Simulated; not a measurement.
# TaHCl (quartet): PBE, BLYP, r2SCAN, B97M-V, PBE0, B3LYP over vertical spin and charge gaps, def2-QZVPP

How well do these functionals follow the top wave-function level for TaHCl (quartet) over vertical spin and charge gaps?

Computed with an electronic-structure code, Gaussian basis. Level: def2-QZVPP, all electrons in the functionals.

To be run: PBE, BLYP, r2SCAN, B97M-V, PBE0, B3LYP, at charge 0, quartet; charge 0, doublet; charge 0, sextet; charge 1, triplet; charge 1, quintet.

### 1 The system

The geometry is a PBE0/def2-TZVP stationary point (not a proven minimum). No spin-orbit coupling is included. Elements past krypton take def2 core potentials.

3 atoms, charge 0, spin multiplicity 4.

Atoms are counted from 1 here; the program's logs count them from 0.

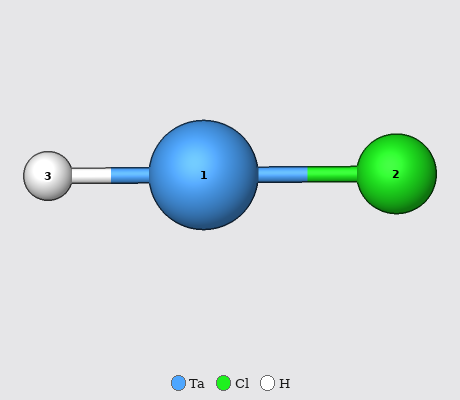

The structure; tantalum blue, chlorine green, hydrogen white; atoms are numbered from 1 in the order of the file.

No dispersion term is added; B97M-V holds VV10 nonlocal correlation. B3LYP takes the VWN-RPA correlation.

The geometry shown and the zero of energy belong to the point charge 0, quartet. The yardstick, UCCSD(T), and other wave-function levels (R restricted, U unrestricted, valence and pair active spaces) come from earlier runs.

### 2 PBE, charge 0, quartet

File in.yaml:

```yaml
crystal:
  periodic: [false, false, false]
  atoms:
    - {symbol: Ta, position_ang: [0.000000, 0.000000, 0.149600]}
    - {symbol: Cl, position_ang: [0.000000, 0.000000, -2.161700]}
    - {symbol: H, position_ang: [0.000000, 0.000000, 2.012100]}
basis:
  gaussian: {orbitals: "def2-QZVPP.json"}
magnetization: {spin_polarized: true, initial_magnetization: 3}
hamiltonian: {xc: {name: PBE}}
output: {orbitals: {seedname: orbitals}}
```

Run with:

```console
$ dft run in.yaml --threads 2 --pin off --events-out ev --progress --plain --max-ram 24576MiB --backend cuda --devices 0, --max-vram 18GiB
```

Output, shortened:

```text
Functional definition: PBE
  name "PBE"
  cite "Perdew, Burke & Ernzerhof, Phys. Rev. Lett. 77, 3865 (1996) doi:10.1103/PhysRevLett.77.3865"
  parent pbe
[...]
786 factors; their error is unknown
[...]
mean field -14084.97784656 eV, -517.6133887204 hartree, gradient 2.7e-6 eV, S^2 3.759867; 8 other end points of the search recorded, 0 dependent functions left out
reference -14084.97789026 eV, -517.6133903261 hartree; 17, 14 occupied and 164, 167 virtual orbitals, 786 factors
Total energy: -14084.97789026 eV, -517.6133903261 hartree
```

Run time: 13 s. Hardware: 1 × H100 (card shared with other runs) with 2 threads of AMD EPYC 7R13, shared host; peak host memory 0.82 GiB.

From the report: ⟨S²⟩ of the determinant 3.760 (pure quartet: 3.75).

### 3 PBE, charge 0, doublet

Edit in.yaml of step 2 so:

```diff
@@ -8,3 +8,3 @@
   gaussian: {orbitals: "def2-QZVPP.json"}
-magnetization: {spin_polarized: true, initial_magnetization: 3}
+magnetization: {spin_polarized: true, initial_magnetization: 1}
 hamiltonian: {xc: {name: PBE}}
```

Same command.

Output, shortened:

```text
Functional definition: PBE
  name "PBE"
  cite "Perdew, Burke & Ernzerhof, Phys. Rev. Lett. 77, 3865 (1996) doi:10.1103/PhysRevLett.77.3865"
  parent pbe
[...]
786 factors; their error is unknown
[...]
mean field -14084.71536394 eV, -517.6037426619 hartree, gradient 5.8e-7 eV, S^2 1.475323; 20 other end points of the search recorded, 0 dependent functions left out
reference -14084.71540556 eV, -517.6037441912 hartree; 16, 15 occupied and 165, 166 virtual orbitals, 786 factors
Total energy: -14084.71540556 eV, -517.6037441912 hartree
```

Run time: 35 s. Hardware: 1 × H100 (card shared with other runs) with 2 threads of AMD EPYC 7R13, shared host; peak host memory 0.86 GiB.

From the report: ⟨S²⟩ of the determinant 1.475 (pure doublet: 0.75). The determinant of PBE (⟨S²⟩ 1.48) is far from a pure spin state, so its energy mixes those of several spin states; that is harmless only where they are near-degenerate.

From charge 0, quartet: +25.3 kJ/mol.

### 4 PBE, charge 0, sextet

Edit in.yaml of step 3 so:

```diff
@@ -8,3 +8,3 @@
   gaussian: {orbitals: "def2-QZVPP.json"}
-magnetization: {spin_polarized: true, initial_magnetization: 1}
+magnetization: {spin_polarized: true, initial_magnetization: 5}
 hamiltonian: {xc: {name: PBE}}
```

Same command.

Output, shortened:

```text
Functional definition: PBE
  name "PBE"
  cite "Perdew, Burke & Ernzerhof, Phys. Rev. Lett. 77, 3865 (1996) doi:10.1103/PhysRevLett.77.3865"
  parent pbe
[...]
786 factors; their error is unknown
[...]
mean field -14081.86568708 eV, -517.4990189689 hartree, gradient 2.9e-6 eV, S^2 8.754778; 14 other end points of the search recorded, 0 dependent functions left out
reference -14081.86573663 eV, -517.4990207896 hartree; 18, 13 occupied and 163, 168 virtual orbitals, 786 factors
Total energy: -14081.86573663 eV, -517.4990207896 hartree
```

It took 25 s on 1 × H100 (card shared with other runs) with 2 threads of AMD EPYC 7R13, shared host; peak host memory 0.86 GiB.

From the report: ⟨S²⟩ of the determinant 8.755 (pure sextet: 8.75).

From charge 0, quartet: +300.3 kJ/mol.

### 5 PBE, charge 1, triplet

Edit in.yaml of step 4 so:

```diff
@@ -8,3 +8,4 @@
   gaussian: {orbitals: "def2-QZVPP.json"}
-magnetization: {spin_polarized: true, initial_magnetization: 5}
+total_charge: 1
+magnetization: {spin_polarized: true, initial_magnetization: 2}
 hamiltonian: {xc: {name: PBE}}
```

Launched as before.

Output, shortened:

```text
Functional definition: PBE
  name "PBE"
  cite "Perdew, Burke & Ernzerhof, Phys. Rev. Lett. 77, 3865 (1996) doi:10.1103/PhysRevLett.77.3865"
  parent pbe
[...]
786 factors; their error is unknown
[...]
mean field -14076.61638445 eV, -517.3061106553 hartree, gradient 1.2e-5 eV, S^2 2.014321; 16 other end points of the search recorded, 0 dependent functions left out
reference -14076.61642455 eV, -517.3061121289 hartree; 16, 14 occupied and 165, 167 virtual orbitals, 786 factors
Total energy: -14076.61642455 eV, -517.3061121289 hartree
```

Wall time 25 s (1 × H100 (card shared with other runs) with 2 threads of AMD EPYC 7R13, shared host); peak host memory 0.84 GiB.

From the report: ⟨S²⟩ of the determinant 2.014 (pure triplet: 2.00).

From charge 0, quartet: +806.8 kJ/mol.

### 6 PBE, charge 1, quintet

Edit in.yaml of step 5 so:

```diff
@@ -9,3 +9,3 @@
 total_charge: 1
-magnetization: {spin_polarized: true, initial_magnetization: 2}
+magnetization: {spin_polarized: true, initial_magnetization: 4}
 hamiltonian: {xc: {name: PBE}}
```

Launched as before.

Output, shortened:

```text
Functional definition: PBE
  name "PBE"
  cite "Perdew, Burke & Ernzerhof, Phys. Rev. Lett. 77, 3865 (1996) doi:10.1103/PhysRevLett.77.3865"
  parent pbe
[...]
786 factors; their error is unknown
[...]
mean field -14074.86549361 eV, -517.2417666038 hartree, gradient 2.2e-5 eV, S^2 6.009347; 13 other end points of the search recorded, 0 dependent functions left out
reference -14074.86553693 eV, -517.2417681955 hartree; 17, 13 occupied and 164, 168 virtual orbitals, 786 factors
Total energy: -14074.86553693 eV, -517.2417681955 hartree
```

Wall time 29 s (1 × H100 (card shared with other runs) with 2 threads of AMD EPYC 7R13, shared host); peak host memory 0.85 GiB.

From the report: ⟨S²⟩ of the determinant 6.009 (pure quintet: 6.00).

From charge 0, quartet: +975.7 kJ/mol.

### 7 BLYP, charge 0, quartet

Edit in.yaml of step 6 so:

```diff
@@ -8,5 +8,3 @@
   gaussian: {orbitals: "def2-QZVPP.json"}
-total_charge: 1
-magnetization: {spin_polarized: true, initial_magnetization: 4}
-hamiltonian: {xc: {name: PBE}}
-output: {orbitals: {seedname: orbitals}}
+magnetization: {spin_polarized: true, initial_magnetization: 3}
+hamiltonian: {xc: {name: BLYP}}
```

Same command.

Output, shortened:

```text
Functional definition: BLYP
  name "BLYP"
  cite "Becke, Phys. Rev. A 38, 3098 (1988) doi:10.1103/PhysRevA.38.3098"
  cite "Lee, Yang & Parr, Phys. Rev. B 37, 785 (1988) doi:10.1103/PhysRevB.37.785"
[...]
786 factors; their error is unknown
[...]
mean field -14088.85833328 eV, -517.7559939769 hartree, gradient 4.3e-6 eV, S^2 3.755275; 8 other end points of the search recorded, 0 dependent functions left out
reference -14088.85861947 eV, -517.7560044941 hartree; 17, 14 occupied and 164, 167 virtual orbitals, 786 factors
Total energy: -14088.85861947 eV, -517.7560044941 hartree
```

Run time: 9.5 s. Hardware: 1 × H100 (card shared with other runs) with 2 threads of AMD EPYC 7R13, shared host; peak host memory 0.84 GiB.

From the report: ⟨S²⟩ of the determinant 3.755 (pure quartet: 3.75).

### 8 BLYP, charge 0, doublet

Edit in.yaml of step 7 so:

```diff
@@ -8,3 +8,3 @@
   gaussian: {orbitals: "def2-QZVPP.json"}
-magnetization: {spin_polarized: true, initial_magnetization: 3}
+magnetization: {spin_polarized: true, initial_magnetization: 1}
 hamiltonian: {xc: {name: BLYP}}
```

Launched as before.

Output, shortened:

```text
Functional definition: BLYP
  name "BLYP"
  cite "Becke, Phys. Rev. A 38, 3098 (1988) doi:10.1103/PhysRevA.38.3098"
  cite "Lee, Yang & Parr, Phys. Rev. B 37, 785 (1988) doi:10.1103/PhysRevB.37.785"
[...]
786 factors; their error is unknown
[...]
mean field -14088.78125353 eV, -517.7531613484 hartree, gradient 2.5e-6 eV, S^2 1.371946; 19 other end points of the search recorded, 0 dependent functions left out
reference -14088.78153814 eV, -517.7531718074 hartree; 16, 15 occupied and 165, 166 virtual orbitals, 786 factors
Total energy: -14088.78153814 eV, -517.7531718074 hartree
```

Run time: 29 s. Hardware: 1 × H100 (card shared with other runs) with 2 threads of AMD EPYC 7R13, shared host; peak host memory 0.86 GiB.

From the report: ⟨S²⟩ of the determinant 1.372 (pure doublet: 0.75). The determinant of BLYP (⟨S²⟩ 1.37) is far from a pure spin state, so its energy mixes those of several spin states; that is harmless only where they are near-degenerate.

From charge 0, quartet: +7.4 kJ/mol.

### 9 BLYP, charge 0, sextet

Edit in.yaml of step 8 so:

```diff
@@ -8,3 +8,3 @@
   gaussian: {orbitals: "def2-QZVPP.json"}
-magnetization: {spin_polarized: true, initial_magnetization: 1}
+magnetization: {spin_polarized: true, initial_magnetization: 5}
 hamiltonian: {xc: {name: BLYP}}
```

The command is unchanged.

Output, shortened:

```text
Functional definition: BLYP
  name "BLYP"
  cite "Becke, Phys. Rev. A 38, 3098 (1988) doi:10.1103/PhysRevA.38.3098"
  cite "Lee, Yang & Parr, Phys. Rev. B 37, 785 (1988) doi:10.1103/PhysRevB.37.785"
[...]
786 factors; their error is unknown
[...]
mean field -14085.47910930 eV, -517.6318097860 hartree, gradient 3.3e-6 eV, S^2 8.753326; 19 other end points of the search recorded, 0 dependent functions left out
reference -14085.47940128 eV, -517.6318205160 hartree; 18, 13 occupied and 163, 168 virtual orbitals, 786 factors
Total energy: -14085.47940128 eV, -517.6318205160 hartree
```

Wall time 37 s (1 × H100 (card shared with other runs) with 2 threads of AMD EPYC 7R13, shared host); peak host memory 0.86 GiB.

From the report: ⟨S²⟩ of the determinant 8.753 (pure sextet: 8.75).

From charge 0, quartet: +326.0 kJ/mol.

### 10 BLYP, charge 1, triplet

Edit in.yaml of step 9 so:

```diff
@@ -8,3 +8,4 @@
   gaussian: {orbitals: "def2-QZVPP.json"}
-magnetization: {spin_polarized: true, initial_magnetization: 5}
+total_charge: 1
+magnetization: {spin_polarized: true, initial_magnetization: 2}
 hamiltonian: {xc: {name: BLYP}}
```

Launched as before.

Output, shortened:

```text
Functional definition: BLYP
  name "BLYP"
  cite "Becke, Phys. Rev. A 38, 3098 (1988) doi:10.1103/PhysRevA.38.3098"
  cite "Lee, Yang & Parr, Phys. Rev. B 37, 785 (1988) doi:10.1103/PhysRevB.37.785"
[...]
786 factors; their error is unknown
[...]
mean field -14080.74211851 eV, -517.4577285853 hartree, gradient 1.3e-5 eV, S^2 2.007770; 9 other end points of the search recorded, 0 dependent functions left out
reference -14080.74241274 eV, -517.4577393981 hartree; 16, 14 occupied and 165, 167 virtual orbitals, 786 factors
Total energy: -14080.74241274 eV, -517.4577393981 hartree
```

Run time: 21 s. Hardware: 1 × H100 (card shared with other runs) with 2 threads of AMD EPYC 7R13, shared host; peak host memory 0.85 GiB.

From the report: ⟨S²⟩ of the determinant 2.008 (pure triplet: 2.00).

From charge 0, quartet: +783.1 kJ/mol.

### 11 BLYP, charge 1, quintet

Edit in.yaml of step 10 so:

```diff
@@ -9,3 +9,3 @@
 total_charge: 1
-magnetization: {spin_polarized: true, initial_magnetization: 2}
+magnetization: {spin_polarized: true, initial_magnetization: 4}
 hamiltonian: {xc: {name: BLYP}}
```

Launched as before.

Output, shortened:

```text
Functional definition: BLYP
  name "BLYP"
  cite "Becke, Phys. Rev. A 38, 3098 (1988) doi:10.1103/PhysRevA.38.3098"
  cite "Lee, Yang & Parr, Phys. Rev. B 37, 785 (1988) doi:10.1103/PhysRevB.37.785"
[...]
786 factors; their error is unknown
[...]
mean field -14078.82033855 eV, -517.3871044747 hartree, gradient 1.9e-5 eV, S^2 6.005046; 14 other end points of the search recorded, 0 dependent functions left out
reference -14078.82062762 eV, -517.3871150975 hartree; 17, 13 occupied and 164, 168 virtual orbitals, 786 factors
Total energy: -14078.82062762 eV, -517.3871150975 hartree
```

It took 28 s on 1 × H100 (card shared with other runs) with 2 threads of AMD EPYC 7R13, shared host; peak host memory 0.86 GiB.

From the report: ⟨S²⟩ of the determinant 6.005 (pure quintet: 6.00).

From charge 0, quartet: +968.5 kJ/mol.

### 12 r2SCAN, charge 0, quartet

Edit in.yaml of step 11 so:

```diff
@@ -8,4 +8,3 @@
   gaussian: {orbitals: "def2-QZVPP.json"}
-total_charge: 1
-magnetization: {spin_polarized: true, initial_magnetization: 4}
-hamiltonian: {xc: {name: BLYP}}
+magnetization: {spin_polarized: true, initial_magnetization: 3}
+hamiltonian: {xc: {name: r2SCAN}}
```

Same command.

Output, shortened:

```text
Functional definition: r2SCAN
  name "r2SCAN"
  cite "Furness, Kaplan, Ning, Perdew & Sun, J. Phys. Chem. Lett. 11, 8208 (2020) doi:10.1021/acs.jpclett.0c02405"
  cite "Furness, Kaplan, Ning, Perdew & Sun, J. Phys. Chem. Lett. 11, 9248 (2020) doi:10.1021/acs.jpclett.0c03077"
  parent r2scan
[...]
786 factors; their error is unknown
[...]
mean field -14089.51810381 eV, -517.7802400966 hartree, gradient 2.9e-6 eV, S^2 3.760593; 18 other end points of the search recorded, 0 dependent functions left out
reference -14089.51812130 eV, -517.7802407393 hartree; 17, 14 occupied and 164, 167 virtual orbitals, 786 factors
Total energy: -14089.51812130 eV, -517.7802407393 hartree
```

It took 27 s on 1 × H100 (card shared with other runs) with 2 threads of AMD EPYC 7R13, shared host; peak host memory 0.88 GiB.

From the report: ⟨S²⟩ of the determinant 3.761 (pure quartet: 3.75).

### 13 r2SCAN, charge 0, doublet

Edit in.yaml of step 12 so:

```diff
@@ -8,3 +8,3 @@
   gaussian: {orbitals: "def2-QZVPP.json"}
-magnetization: {spin_polarized: true, initial_magnetization: 3}
+magnetization: {spin_polarized: true, initial_magnetization: 1}
 hamiltonian: {xc: {name: r2SCAN}}
```

Launched as before.

Output, shortened:

```text
Functional definition: r2SCAN
  name "r2SCAN"
  cite "Furness, Kaplan, Ning, Perdew & Sun, J. Phys. Chem. Lett. 11, 8208 (2020) doi:10.1021/acs.jpclett.0c02405"
  cite "Furness, Kaplan, Ning, Perdew & Sun, J. Phys. Chem. Lett. 11, 9248 (2020) doi:10.1021/acs.jpclett.0c03077"
  parent r2scan
[...]
786 factors; their error is unknown
[...]
mean field -14089.21719846 eV, -517.7691820291 hartree, gradient 2.2e-6 eV, S^2 1.588049; 13 other end points of the search recorded, 0 dependent functions left out
reference -14089.21721725 eV, -517.7691827196 hartree; 16, 15 occupied and 165, 166 virtual orbitals, 786 factors
Total energy: -14089.21721725 eV, -517.7691827196 hartree
```

Run time: 21 s. Hardware: 1 × H100 (card shared with other runs) with 2 threads of AMD EPYC 7R13, shared host; peak host memory 0.9 GiB.

From the report: ⟨S²⟩ of the determinant 1.588 (pure doublet: 0.75). The determinant of r2SCAN (⟨S²⟩ 1.59) is far from a pure spin state, so its energy mixes those of several spin states; that is harmless only where they are near-degenerate.

From charge 0, quartet: +29.0 kJ/mol.

### 14 r2SCAN, charge 0, sextet

Edit in.yaml of step 13 so:

```diff
@@ -8,3 +8,3 @@
   gaussian: {orbitals: "def2-QZVPP.json"}
-magnetization: {spin_polarized: true, initial_magnetization: 1}
+magnetization: {spin_polarized: true, initial_magnetization: 5}
 hamiltonian: {xc: {name: r2SCAN}}
```

The command is unchanged.

Output, shortened:

```text
Functional definition: r2SCAN
  name "r2SCAN"
  cite "Furness, Kaplan, Ning, Perdew & Sun, J. Phys. Chem. Lett. 11, 8208 (2020) doi:10.1021/acs.jpclett.0c02405"
  cite "Furness, Kaplan, Ning, Perdew & Sun, J. Phys. Chem. Lett. 11, 9248 (2020) doi:10.1021/acs.jpclett.0c03077"
  parent r2scan
[...]
786 factors; their error is unknown
[...]
mean field -14086.41466556 eV, -517.6661908445 hartree, gradient 3.1e-6 eV, S^2 8.755365; 13 other end points of the search recorded, 0 dependent functions left out
reference -14086.41468644 eV, -517.6661916119 hartree; 18, 13 occupied and 163, 168 virtual orbitals, 786 factors
Total energy: -14086.41468644 eV, -517.6661916119 hartree
```

It took 30 s on 1 × H100 (card shared with other runs) with 2 threads of AMD EPYC 7R13, shared host; peak host memory 0.88 GiB.

From the report: ⟨S²⟩ of the determinant 8.755 (pure sextet: 8.75).

From charge 0, quartet: +299.4 kJ/mol.

### 15 r2SCAN, charge 1, triplet

Edit in.yaml of step 14 so:

```diff
@@ -8,3 +8,4 @@
   gaussian: {orbitals: "def2-QZVPP.json"}
-magnetization: {spin_polarized: true, initial_magnetization: 5}
+total_charge: 1
+magnetization: {spin_polarized: true, initial_magnetization: 2}
 hamiltonian: {xc: {name: r2SCAN}}
```

The command is unchanged.

Output, shortened:

```text
Functional definition: r2SCAN
  name "r2SCAN"
  cite "Furness, Kaplan, Ning, Perdew & Sun, J. Phys. Chem. Lett. 11, 8208 (2020) doi:10.1021/acs.jpclett.0c02405"
  cite "Furness, Kaplan, Ning, Perdew & Sun, J. Phys. Chem. Lett. 11, 9248 (2020) doi:10.1021/acs.jpclett.0c03077"
  parent r2scan
[...]
786 factors; their error is unknown
[...]
mean field -14081.03867935 eV, -517.4686269952 hartree, gradient 7.5e-6 eV, S^2 2.016920; 11 other end points of the search recorded, 0 dependent functions left out
reference -14081.03869363 eV, -517.4686275201 hartree; 16, 14 occupied and 165, 167 virtual orbitals, 786 factors
Total energy: -14081.03869363 eV, -517.4686275201 hartree
```

Run time: 22 s. Hardware: 1 × H100 (card shared with other runs) with 2 threads of AMD EPYC 7R13, shared host; peak host memory 0.87 GiB.

From the report: ⟨S²⟩ of the determinant 2.017 (pure triplet: 2.00).

From charge 0, quartet: +818.1 kJ/mol.

### 16 r2SCAN, charge 1, quintet

Edit in.yaml of step 15 so:

```diff
@@ -9,3 +9,3 @@
 total_charge: 1
-magnetization: {spin_polarized: true, initial_magnetization: 2}
+magnetization: {spin_polarized: true, initial_magnetization: 4}
 hamiltonian: {xc: {name: r2SCAN}}
```

Launched as before.

Output, shortened:

```text
Functional definition: r2SCAN
  name "r2SCAN"
  cite "Furness, Kaplan, Ning, Perdew & Sun, J. Phys. Chem. Lett. 11, 8208 (2020) doi:10.1021/acs.jpclett.0c02405"
  cite "Furness, Kaplan, Ning, Perdew & Sun, J. Phys. Chem. Lett. 11, 9248 (2020) doi:10.1021/acs.jpclett.0c03077"
  parent r2scan
[...]
786 factors; their error is unknown
[...]
mean field -14079.40227708 eV, -517.4084903209 hartree, gradient 4.5e-6 eV, S^2 6.010409; 10 other end points of the search recorded, 0 dependent functions left out
reference -14079.40229152 eV, -517.4084908515 hartree; 17, 13 occupied and 164, 168 virtual orbitals, 786 factors
Total energy: -14079.40229152 eV, -517.4084908515 hartree
```

Wall time 33 s (1 × H100 (card shared with other runs) with 2 threads of AMD EPYC 7R13, shared host); peak host memory 0.89 GiB.

From the report: ⟨S²⟩ of the determinant 6.010 (pure quintet: 6.00).

From charge 0, quartet: +976.0 kJ/mol.

### 17 B97M-V, charge 0, quartet

Edit in.yaml of step 16 so:

```diff
@@ -8,4 +8,3 @@
   gaussian: {orbitals: "def2-QZVPP.json"}
-total_charge: 1
-magnetization: {spin_polarized: true, initial_magnetization: 4}
-hamiltonian: {xc: {name: r2SCAN}}
+magnetization: {spin_polarized: true, initial_magnetization: 3}
+hamiltonian: {xc: {name: B97M-V}}
```

Launched as before.

Output, shortened:

```text
Functional definition: B97M-V
  name "B97M-V"
  cite "Mardirossian & Head-Gordon, J. Chem. Phys. 142, 074111 (2015) doi:10.1063/1.4907719"
  cite "Becke, J. Chem. Phys. 107, 8554 (1997) doi:10.1063/1.475007"
  cite "Vydrov & Van Voorhis, J. Chem. Phys. 133, 244103 (2010) doi:10.1063/1.3521275"
  # Of w^i u^j: cxij and so on, Table III.
[...]
  gx(w, u) = cx00 + cx01*u + cx02*u^2 + (cx10 + cx11*u)*w
[...]
  gos(w, u) = cos00 + cos01*u + cos03*u^3 + cos10*w + cos32*w^3*u^2
[...]
      + integral(e_c_pw_mod_opposite_spin*gos(b97_w_opposite, b97_u_opposite)) + vv10(b, c)
786 factors; their error is unknown
[...]
mean field -14086.37365752 eV, -517.6646838269 hartree, gradient 7.6e-6 eV, S^2 3.761258; 13 other end points of the search recorded, 0 dependent functions left out
reference -14086.37372297 eV, -517.6646862322 hartree; 17, 14 occupied and 164, 167 virtual orbitals, 786 factors
Total energy: -14086.37372297 eV, -517.6646862322 hartree
```

It took 26 s on 1 × H100 (card shared with other runs) with 2 threads of AMD EPYC 7R13, shared host; peak host memory 0.98 GiB.

From the report: ⟨S²⟩ of the determinant 3.761 (pure quartet: 3.75).

### 18 B97M-V, charge 0, doublet

Edit in.yaml of step 17 so:

```diff
@@ -8,3 +8,3 @@
   gaussian: {orbitals: "def2-QZVPP.json"}
-magnetization: {spin_polarized: true, initial_magnetization: 3}
+magnetization: {spin_polarized: true, initial_magnetization: 1}
 hamiltonian: {xc: {name: B97M-V}}
```

Launched as before.

Output, shortened:

```text
Functional definition: B97M-V
  name "B97M-V"
  cite "Mardirossian & Head-Gordon, J. Chem. Phys. 142, 074111 (2015) doi:10.1063/1.4907719"
  cite "Becke, J. Chem. Phys. 107, 8554 (1997) doi:10.1063/1.475007"
  cite "Vydrov & Van Voorhis, J. Chem. Phys. 133, 244103 (2010) doi:10.1063/1.3521275"
  # Of w^i u^j: cxij and so on, Table III.
[...]
  gx(w, u) = cx00 + cx01*u + cx02*u^2 + (cx10 + cx11*u)*w
[...]
  gos(w, u) = cos00 + cos01*u + cos03*u^3 + cos10*w + cos32*w^3*u^2
[...]
      + integral(e_c_pw_mod_opposite_spin*gos(b97_w_opposite, b97_u_opposite)) + vv10(b, c)
786 factors; their error is unknown
[...]
mean field -14086.07991640 eV, -517.6538890396 hartree, gradient 1.9e-5 eV, S^2 1.389590; 17 other end points of the search recorded, 0 dependent functions left out
reference -14086.07997893 eV, -517.6538913378 hartree; 16, 15 occupied and 165, 166 virtual orbitals, 786 factors
Total energy: -14086.07997893 eV, -517.6538913378 hartree
```

Wall time 30 s (1 × H100 (card shared with other runs) with 2 threads of AMD EPYC 7R13, shared host); peak host memory 0.96 GiB.

From the report: ⟨S²⟩ of the determinant 1.390 (pure doublet: 0.75). The determinant of B97M-V (⟨S²⟩ 1.39) is far from a pure spin state, so its energy mixes those of several spin states; that is harmless only where they are near-degenerate.

From charge 0, quartet: +28.3 kJ/mol.

(Continued in part 2 of 2.)
